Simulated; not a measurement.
# Charge state −1 of S_O in AlPO4 (P3_121)

One charge state (−1) of a substitutional impurity in AlPO4 (P3_121), run in a cell of 72 host atoms with 1 O taken out and 1 S put in.

Program: an electronic-structure code. Level of theory: plane-wave PAW DFT, PBEsol; relaxation and single points of a defect supercell at fixed charge in a uniform background. Results are calculated unless marked as measured.

## 1. The starting structure

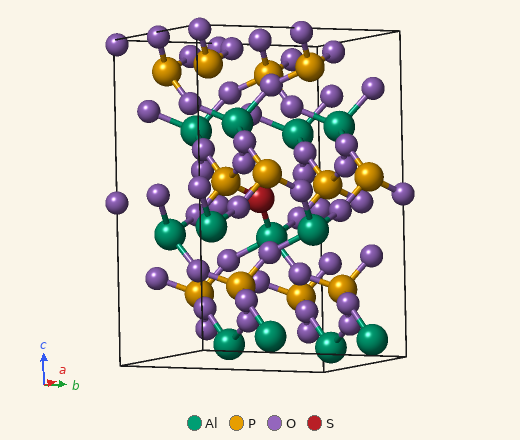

Start, viewed slightly off an axis; aluminium teal, phosphorus orange, oxygen purple, sulfur red. Bonds to atoms that aren't drawn are left out. Some periodic images of atoms are drawn too.

The cell holds 72 atoms: 12 Al, 12 P, 47 O and 1 S. Its edges and angles: a = 9.958 Å, b = 9.958 Å, c = 11.022 Å, α = 90.0°, β = 90.0°, γ = 120.0°. It derives from AlPO4 (space group P3_121). Nearest the centre at fractional (0.293, 0.421, 0.450): S8 at 0.00 Å, P6 at 1.54 Å, Al19 at 1.75 Å, O10 at 2.48 Å, O13 at 2.50 Å, O18 at 2.53 Å, O31 at 2.81 Å, O16 at 2.85 Å. The cell carries charge −1.

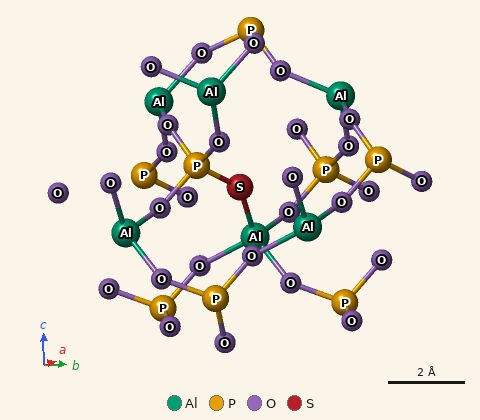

The atoms within 5 Å of the centre. Bonds to atoms that aren't drawn are left out.

The host's dielectric constants go in as inputs: (2.41, 2.41, 2.45) for the electrons alone, 4.71 with the ions, from a response run on this crystal (DFPT, PBEsol) at that run's own cell.

The cell's shortest repeat is 10.0 Å.

The total moment is held at 1 μB.

## 2. Geometry, PBEsol

Each atom starts 0.05 Å or so off its site in a random direction. Forces are taken at one point at (¼, ¼, ¼). The cell holds 1 electron more than the neutral one, with a uniform background that keeps it neutral on the whole. The electron count is odd, so at least one spin is unpaired; this run locks the moment at 1 μB.

Contents of qm1_M1.relax/input.yaml:

```yaml
crystal:
  lattice:
    - [9.957685, 6.0e-08, 0.0]
    - [-4.97884255, 8.62360814, 0.0]
    - [0.0, 0.0, 11.02217119]
  atoms:
    - { symbol: Al, position: [0.23358586, 0.0, 0.33333333] }
    - { symbol: Al, position: [0.0, 0.23358586, 0.66666667] }
    - { symbol: Al, position: [0.26641414, 0.26641414, 0.0] }
    - { symbol: P, position: [0.23366027, 0.0, 0.83333333] }
    - { symbol: P, position: [0.0, 0.23366027, 0.16666667] }
    - { symbol: P, position: [0.26633973, 0.26633973, 0.5] }
    - { symbol: O, position: [0.12864731, 0.20722959, 0.11620082] }
    - { symbol: S, position: [0.29277041, 0.42141772, 0.44953416] }
    - { symbol: O, position: [0.07858228, 0.37135269, 0.78286749] }
    - { symbol: O, position: [0.42141772, 0.29277041, 0.55046584] }
    - { symbol: O, position: [0.37135269, 0.07858228, 0.21713251] }
    - { symbol: O, position: [0.20722959, 0.12864731, 0.88379918] }
    - { symbol: O, position: [0.20768201, 0.14553231, 0.3975139] }
    - { symbol: O, position: [0.35446769, 0.0621497, 0.73084723] }
    - { symbol: O, position: [0.4378503, 0.29231799, 0.06418056] }
    - { symbol: O, position: [0.0621497, 0.35446769, 0.26915277] }
    - { symbol: O, position: [0.29231799, 0.4378503, 0.93581944] }
    - { symbol: O, position: [0.14553231, 0.20768201, 0.6024861] }
    - { symbol: Al, position: [0.23358586, 0.5, 0.33333333] }
    - { symbol: Al, position: [0.0, 0.73358586, 0.66666667] }
    - { symbol: Al, position: [0.26641414, 0.76641414, 0.0] }
    - { symbol: P, position: [0.23366027, 0.5, 0.83333333] }
    - { symbol: P, position: [0.0, 0.73366027, 0.16666667] }
    - { symbol: P, position: [0.26633973, 0.76633973, 0.5] }
    - { symbol: O, position: [0.12864731, 0.70722959, 0.11620082] }
    - { symbol: O, position: [0.29277041, 0.92141772, 0.44953416] }
    - { symbol: O, position: [0.07858228, 0.87135269, 0.78286749] }
    - { symbol: O, position: [0.42141772, 0.79277041, 0.55046584] }
    - { symbol: O, position: [0.37135269, 0.57858228, 0.21713251] }
    - { symbol: O, position: [0.20722959, 0.62864731, 0.88379918] }
    - { symbol: O, position: [0.20768201, 0.64553231, 0.3975139] }
    - { symbol: O, position: [0.35446769, 0.5621497, 0.73084723] }
    - { symbol: O, position: [0.4378503, 0.79231799, 0.06418056] }
    - { symbol: O, position: [0.0621497, 0.85446769, 0.26915277] }
    - { symbol: O, position: [0.29231799, 0.9378503, 0.93581944] }
    - { symbol: O, position: [0.14553231, 0.70768201, 0.6024861] }
    - { symbol: Al, position: [0.73358586, 0.0, 0.33333333] }
    - { symbol: Al, position: [0.5, 0.23358586, 0.66666667] }
    - { symbol: Al, position: [0.76641414, 0.26641414, 0.0] }
    - { symbol: P, position: [0.73366027, 0.0, 0.83333333] }
    - { symbol: P, position: [0.5, 0.23366027, 0.16666667] }
    - { symbol: P, position: [0.76633973, 0.26633973, 0.5] }
    - { symbol: O, position: [0.62864731, 0.20722959, 0.11620082] }
    - { symbol: O, position: [0.79277041, 0.42141772, 0.44953416] }
    - { symbol: O, position: [0.57858228, 0.37135269, 0.78286749] }
    - { symbol: O, position: [0.92141772, 0.29277041, 0.55046584] }
    - { symbol: O, position: [0.87135269, 0.07858228, 0.21713251] }
    - { symbol: O, position: [0.70722959, 0.12864731, 0.88379918] }
    - { symbol: O, position: [0.70768201, 0.14553231, 0.3975139] }
    - { symbol: O, position: [0.85446769, 0.0621497, 0.73084723] }
    - { symbol: O, position: [0.9378503, 0.29231799, 0.06418056] }
    - { symbol: O, position: [0.5621497, 0.35446769, 0.26915277] }
    - { symbol: O, position: [0.79231799, 0.4378503, 0.93581944] }
    - { symbol: O, position: [0.64553231, 0.20768201, 0.6024861] }
    - { symbol: Al, position: [0.73358586, 0.5, 0.33333333] }
    - { symbol: Al, position: [0.5, 0.73358586, 0.66666667] }
    - { symbol: Al, position: [0.76641414, 0.76641414, 0.0] }
    - { symbol: P, position: [0.73366027, 0.5, 0.83333333] }
    - { symbol: P, position: [0.5, 0.73366027, 0.16666667] }
    - { symbol: P, position: [0.76633973, 0.76633973, 0.5] }
    - { symbol: O, position: [0.62864731, 0.70722959, 0.11620082] }
    - { symbol: O, position: [0.79277041, 0.92141772, 0.44953416] }
    - { symbol: O, position: [0.57858228, 0.87135269, 0.78286749] }
    - { symbol: O, position: [0.92141772, 0.79277041, 0.55046584] }
    - { symbol: O, position: [0.87135269, 0.57858228, 0.21713251] }
    - { symbol: O, position: [0.70722959, 0.62864731, 0.88379918] }
    - { symbol: O, position: [0.70768201, 0.64553231, 0.3975139] }
    - { symbol: O, position: [0.85446769, 0.5621497, 0.73084723] }
    - { symbol: O, position: [0.9378503, 0.79231799, 0.06418056] }
    - { symbol: O, position: [0.5621497, 0.85446769, 0.26915277] }
    - { symbol: O, position: [0.79231799, 0.9378503, 0.93581944] }
    - { symbol: O, position: [0.64553231, 0.70768201, 0.6024861] }
  host:
    repeats: [2, 2, 1]
    atoms:
      - { symbol: Al, position: [0.46717172, 0.0, 0.33333333] }
      - { symbol: Al, position: [0.0, 0.46717172, 0.66666667] }
      # ... 16 more atoms of the perfect host
total_charge: -1
basis:
  ecutwfc: 420
  xc_grid: 2
hamiltonian:
  xc: pbesol
kpoints:
  mp_grid: { grid: [1, 1, 1], shift: [0.25, 0.25, 0.25] }
magnetization:
  spin_polarized: true
  initial_magnetization: 1
  spin_locking: { lock_magnetization: hard }
scf:
  occupations: { method: fixed }
  max_iter: 60
output:
  forces: true
  charged_corrections:
    epsilon: [2.41, 2.41, 2.45]
    static_epsilon: 4.71
    defect_position: [0.29277, 0.421418, 0.449534]
relax:
  f_tol: 0.02
  max_steps: 80
  random_displacement: { amplitude: 0.05, seed: 3026 }
checkpoint:
  write: "../qm1_M1.relax.run"
  compress: false
  write_wavefunctions: true
  write_every: 100000
```

Command:

```bash
> dft run input.yaml --threads 4 --pin off --max-ram 7536MiB --backend cpu --events-out ev --progress --plain --runs-dir out
```

Numbers of over 12 decimals in the logs are rounded to 6 here.

The log of the run:

```text
[... repeated set-up lines and file paths are left out, and long positions are rounded to six places ...]
Engine: dft, aarch64-unknown-linux-gnu
Pseudopotentials: kind: paw
Pseudopotential: Al, paw, valence charge 3, recommended cutoff 420 eV (normal), Al.paw
Pseudopotential: P, paw, valence charge 5, recommended cutoff 420 eV (normal), P.paw
Pseudopotential: O, paw, valence charge 6, recommended cutoff 420 eV (normal), O.paw
Pseudopotential: S, paw, valence charge 6, recommended cutoff 420 eV (normal), S.paw
Functional definition: PBEsol
  exchange = pbesol_x
  correlation = pbesol_c
Crystal: 72 atoms, lattice volume = 946.487 Å³
Basis set: ecut = 420 eV, 18493 PW (Γ), exchange–correlation on 144×144×150 points (8 copies of the dense FFT grid, shifted against one another)
Bands: 265, of which v1, the nominal top of the filled ones, is band 193 counted from 1 (192 counted from 0)
Symmetry: 1 space group operations
k-points: 1
Non-local potential: Al, projectors of the file, l = 0: 2, l = 1: 2, l = 2: 1
Non-local potential: P, projectors of the file, l = 0: 2, l = 1: 2, l = 2: 2
Non-local potential: O, projectors of the file, l = 0: 2, l = 1: 2, l = 2: 1
Non-local potential: S, projectors of the file, l = 0: 2, l = 1: 2, l = 2: 2
PAW form: soft (Blöchl's): semilocal exchange-correlation on the pseudo side does not see the compensation charge
PAW frozen core: Al, regenerated for the run's functional, and the local potential with it (the file was generated under x = pbe(κ = 0.804, μ = 0.219515), c = pbe(β = 0.066725))
PAW frozen core: P, regenerated for the run's functional, and the local potential with it (the file was generated under x = pbe(κ = 0.804, μ = 0.219515), c = pbe(β = 0.066725))
PAW frozen core: O, regenerated for the run's functional, and the local potential with it (the file was generated under x = pbe(κ = 0.804, μ = 0.219515), c = pbe(β = 0.066725))
PAW frozen core: S, regenerated for the run's functional, and the local potential with it (the file was generated under x = pbe(κ = 0.804, μ = 0.219515), c = pbe(β = 0.066725))
PAW one-centre angular grid: Al, 110 points (default); XC on 64 Gauss nodes
PAW one-centre angular grid: P, 110 points (default); XC on 64 Gauss nodes
PAW one-centre angular grid: O, 110 points (default); XC on 64 Gauss nodes
PAW one-centre angular grid: S, 110 points (default); XC on 64 Gauss nodes
Initial density: superposition of atomic densities (chi_scale 0.1, normalization cell, long waves kept (reshape's long-wave potential 0.22 eV rms))
Starting moments: Σ|m| = 1 μB on 72 of 72 sites
Initial wavefunctions: pseudopotential atomic-orbital guess
Functional: x = pbesol(κ = 0.804, μ = 0.123457), c = pbesol(β = 0.046)
SCF iter   1: F=—  HF=-42503.128098 eV  |F-HF|=—  |Δ(HF+E_count)|=         —  Δρ=5.75e-2 (↑5.73e-2 ↓5.75e-2)  dr2=1.17e2  dr2_m=1.51e-1  M=1.000 μB ∫|m|=1.034 μB  β_m=0.30  ethr=3.10e-3  ⟨swp⟩=8.0  Hψ=2054  notcnv=0  defer=138
preconditioner: auto → Resta (q_TF=auto, 2.348 Å⁻¹)  ε∞=3.2  [insulator: Δε(μ)=0.218 eV  Ē_g=13.895 eV  n_scr=212 (ndim 8)  ℏωp=20.5 eV  f_vac=0.011  ε∞_Penn≈3.2]
spin=Collinear: Resta preconditioning applied to the charge; magnetization (m = ρ↑ − ρ↓) channel mixes plain (no charge-response kernel on spin).
SCF iter   2: F=—  HF=-42475.646341 eV  |F-HF|=—  |Δ(HF+E_count)|=    2.75e1  Δρ=2.82e-2 (↑2.82e-2 ↓2.82e-2)  dr2=2.85e1  dr2_m=5.18e-2  M=1.000 μB ∫|m|=1.011 μB  β_m=0.43  ethr=3.10e-3  ⟨swp⟩=4.0  Hψ=1036  notcnv=0  defer=138
SCF iter   3: F=—  HF=-42469.258154 eV  |F-HF|=—  |Δ(HF+E_count)|=    6.39e0  Δρ=1.19e-2 (↑1.19e-2 ↓1.16e-2)  dr2=2.80e0  dr2_m=5.80e-2  M=1.000 μB ∫|m|=1.044 μB  β_m=0.57  ethr=3.10e-3  ⟨swp⟩=3.5  Hψ=1357  notcnv=0  defer=140
SCF iter   4: F=—  HF=-42468.967537 eV  |F-HF|=—  |Δ(HF+E_count)|=   2.91e-1  Δρ=4.79e-3 (↑4.79e-3 ↓4.76e-3)  dr2=4.92e-1  dr2_m=7.10e-3  M=1.000 μB ∫|m|=1.025 μB  β_m=0.76  ethr=7.27e-4  ⟨swp⟩=3.0  Hψ=672  notcnv=0  defer=136
SCF iter   5: F=—  HF=-42469.023404 eV  |F-HF|=—  |Δ(HF+E_count)|=   5.59e-2  Δρ=9.58e-4 (↑9.58e-4 ↓9.51e-4)  dr2=3.12e-2  dr2_m=3.06e-4  M=1.000 μB ∫|m|=1.025 μB  β_m=0.74  ethr=1.28e-4  ⟨swp⟩=4.5  Hψ=741  notcnv=0  defer=141
SCF iter   6: F=—  HF=-42469.029618 eV  |F-HF|=—  |Δ(HF+E_count)|=   6.21e-3  Δρ=5.50e-4 (↑5.50e-4 ↓4.63e-4)  dr2=8.84e-3  dr2_m=1.12e-4  M=1.000 μB ∫|m|=1.025 μB  β_m=0.76  ethr=8.11e-6  ⟨swp⟩=4.0  Hψ=901  notcnv=0  defer=141
SCF iter   7: F=—  HF=-42469.032211 eV  |F-HF|=—  |Δ(HF+E_count)|=   2.59e-3  Δρ=1.73e-4 (↑1.73e-4 ↓1.45e-4)  dr2=1.02e-3  dr2_m=1.69e-5  M=1.000 μB ∫|m|=1.025 μB  β_m=0.76  ethr=2.30e-6  ⟨swp⟩=3.0  Hψ=745  notcnv=0  defer=141
SCF iter   8: F=—  HF=-42469.032910 eV  |F-HF|=—  |Δ(HF+E_count)|=   6.99e-4  Δρ=5.96e-5 (↑5.96e-5 ↓4.46e-5)  dr2=1.09e-4  dr2_m=3.36e-6  M=1.000 μB ∫|m|=1.025 μB  β_m=0.87  ethr=2.65e-7  ⟨swp⟩=2.5  Hψ=772  notcnv=0  defer=141
SCF iter   9: F=—  HF=-42469.033043 eV  |F-HF|=—  |Δ(HF+E_count)|=   1.33e-4  Δρ=3.55e-5 (↑3.47e-5 ↓3.55e-5)  dr2=3.80e-5  dr2_m=1.43e-7  M=1.000 μB ∫|m|=1.024 μB  β_m=0.74  ethr=2.83e-8  ⟨swp⟩=3.5  Hψ=816  notcnv=0  defer=141
[...]
relax step  20: F+E_penalty+E_count = -42480.67141641 eV  Δ(F+E_penalty+E_count) = -1.119e-3 eV  max|allowed force component| = 2.908e-2 eV/Å  Δτ_max = 0.0123 Å  (5 SCF iters, dr2 threshold 1.24e-6 eV, accepted)
relax step  21: F+E_penalty+E_count = -42480.67253930 eV  Δ(F+E_penalty+E_count) = -1.123e-3 eV  max|allowed force component| = 2.101e-2 eV/Å  Δτ_max = 0.0277 Å  (8 SCF iters, accepted)
relax step  22: F+E_penalty+E_count = -42480.67301504 eV  Δ(F+E_penalty+E_count) = -4.757e-4 eV  max|allowed force component| = 3.199e-2 eV/Å  Δτ_max = 0.0218 Å  (8 SCF iters, accepted)
relax step  23: F+E_penalty+E_count = -42480.67267087 eV  Δ(F+E_penalty+E_count) = +3.442e-4 eV  max|allowed force component| = 8.971e-2 eV/Å  Δτ_max = 0.0186 Å  (6 SCF iters, dr2 threshold 5.34e-7 eV, rejected (line search))
relax step  24: F+E_penalty+E_count = -42480.67306561 eV  Δ(F+E_penalty+E_count) = -5.057e-5 eV  max|allowed force component| = 3.092e-2 eV/Å  Δτ_max = 0.0093 Å  (7 SCF iters, accepted)
relax step  25: F+E_penalty+E_count = -42480.67329472 eV  Δ(F+E_penalty+E_count) = -2.291e-4 eV  max|allowed force component| = 1.020e-2 eV/Å  Δτ_max = 0.0031 Å  (5 SCF iters, dr2 threshold 8.93e-7 eV, accepted)
[...]
relax step  26: F+E_penalty+E_count = -42480.67329475 eV  Δ(F+E_penalty+E_count) = -2.889e-8 eV  max|allowed force component| = 1.022e-2 eV/Å  Δτ_max = 0.0000 Å  (2 SCF iters, accepted)
NSCF: frozen V_eff on 1 k-points
the band table was solved once a step of the walk had ended and its energy, with any forces and stress, was formed, with the checks that follow a solve (2744 applications of the Hamiltonian). They found nothing against the state; [...]
SCF converged after 2 iterations
Magnetization: 1.0000 μB (193.0000 up, 192.0000 down)
Absolute magnetization: 1.0629 μB (∫|ρ↑−ρ↓|, with the PAW one-centre terms)
Spin contamination: 0.0025 ħ² per cell (⟨S²⟩ above its minimum at these occupations)
Per-site moments (μB) at R_I (Å): [(0.00289245, 0.715157), (-0.000474524, 0.715686), (1.6050316383700828e-5, 0.717190), [... 69 left out ...]
Free energy (F): -42480.673295 eV
Harris-Foulkes:  -42480.673295 eV  (|F-HF|=1.36e-8)
Internal energy: -42480.673295 eV  (E = F + TS)
E sigma→0 (E₀):  -42480.673295 eV
Fermi energy:    6.539563 (↑ 6.539563, ↓ 4.117999) eV
--- Per-component energies (eV) ---
  E_band       = -1783.556566
  E_kinetic    = 9714.371562
  E_local      = -24469.006522  (includes V_loc(G=0)·N_el)
  E_nonlocal   = 2795.485708
  E_hartree    = 8827.199631
  E_xc         = -4765.453715
  E_vxc        = -5610.259868  (∫ρ·V_xc dr)
  E_paw        = -19893.364743  (= ΣΔE_a)
  E_vpaw       = -1868.664651  (= ΣTr[D̂ρ^β])
  E_aug_tail   = 0.118837  (compensation charges beyond the density's cutoff)
  E_ewald      = -14692.527356
  E_core_change = 2.503302  (= ΣΔE_core)
  E_smearing   = -0.000000  (= −TS)
  E_closure    = -0.000000  (closes the sum)
  E_deformation_potential = -11.410814  (in the stress; not in F)
  Σ components = -42480.673295   (vs F -42480.673295, Δ=0.00e0)
--- Forces (eV/Å), atoms counted from 1 ---
  atom   1  Al     0.00213230     0.00383289    -0.01011107
  atom   2  Al     0.00207969     0.00026601    -0.00083645
  [... 3 atoms left out ...]
  atom   6  P     -0.00220278     0.00203897     0.00055474
  [... 1 atom left out ...]
  atom   8  S     -0.00958793     0.00394176    -0.00213180
  [... 1 atom left out ...]
  atom  10  O      0.01021816    -0.00289037     0.00816412
  [... 2 atoms left out ...]
  atom  13  O     -0.00582645     0.00087100     0.00503092
  [... 2 atoms left out ...]
  atom  16  O     -0.00061902    -0.00442955    -0.00311609
  [... 1 atom left out ...]
  atom  18  O     -0.00223598     0.00016727     0.00066690
  atom  19  Al     0.00704164     0.00077270     0.00419574
  [... 9 atoms left out ...]
  atom  29  O      0.00003776     0.00100277    -0.00120341
  [... 1 atom left out ...]
  atom  31  O     -0.00116435    -0.00057401     0.00139252
  atom  32  O      0.00084322     0.00104789    -0.00586524
  [... 40 atoms left out ...]
  max |Σ_I F_I| component: 5.35e-5 eV/Å
--- Charged-cell corrections in eV (Makov–Payne, q = -1.000 e, ε = 4.710) ---
  F (periodic)     = -42480.673295  (uncorrected; the corrections below are reported, never added to it)
  E_corr1          = +0.440740  (monopole, q²α_M/2εL)
  F Makov-Payne    = -42480.232554  (F + E_corr1; no measured alignment; for a localised charge, not one spread in a band: unchecked)
  no potential alignment in this run, which stands beside a crystal: run the host's input off dft write-host-input, and read the two finished runs by dft place-levels (neither reads a slab, a wire or a sheet, whose cell leaves a vacuum)
--- Band table (eV) ---
  k-point 0 ↑: bands = ["-18.0403", "-17.9934", "-17.9767", "-17.9348", [... 257 left out ...] "13.4927", "13.5731", "13.6090", "13.6663"]
  k-point 0 ↓: bands = ["-18.0394", "-17.9929", "-17.9753", "-17.9344", [... 257 left out ...] "13.5004", "13.5976", "13.6222", "13.6857"]
--- Relaxed structure (26 steps of the walk, 24 accepted, 0 SCFs on fresh bases) ---
  F+E_penalty+E_count = -42480.67329475 eV   max|allowed force component| = 1.022e-2 eV/Å
  atoms:
    - { symbol: Al, position: [0.226656, 0.010244, 0.336835] }
    - { symbol: Al, position: [-0.002783, 0.220931, 0.671121] }
    [... 3 atoms left out ...]
    - { symbol: P, position: [0.244586, 0.253489, 0.514007] }
    [... 1 atom left out ...]
    - { symbol: S, position: [0.401672, 0.514519, 0.448308] }
    [... 1 atom left out ...]
    - { symbol: O, position: [0.396159, 0.251317, 0.552126] }
    [... 2 atoms left out ...]
    - { symbol: O, position: [0.185007, 0.145867, 0.397685] }
    [... 2 atoms left out ...]
    - { symbol: O, position: [0.068123, 0.366065, 0.268669] }
    [... 1 atom left out ...]
    - { symbol: O, position: [0.126230, 0.161380, 0.623036] }
    - { symbol: Al, position: [0.240161, 0.527628, 0.324590] }
    [... 9 atoms left out ...]
    - { symbol: O, position: [0.349297, 0.599989, 0.189321] }
    [... 1 atom left out ...]
    - { symbol: O, position: [0.198800, 0.664688, 0.390726] }
    - { symbol: O, position: [0.347608, 0.557739, 0.726065] }
    [... 40 atoms left out ...]
```

Elapsed: 8.3 min, on 4 threads of Arm Neoverse V1, shared host; peak memory 2.8 GiB; 32 min of CPU time.

[end of part 1 of 2]

[Logs are printed without paths, hosts, clocks, repeated set-up lines and the standing remarks that a program may print on its own settings, such as how far it seeks lower states.]

[Hosts, paths, dates, database ids (printed as entryN), source tags and the programs' standing remarks are cut or masked in the printed files.]

[A defect's name tells the site on which it was built; relaxed atoms can leave that site.]

[For some hosts the program warned that the k-mesh of the response run may be too coarse for force constants and the static dielectric constant; such warnings are not shown here.]
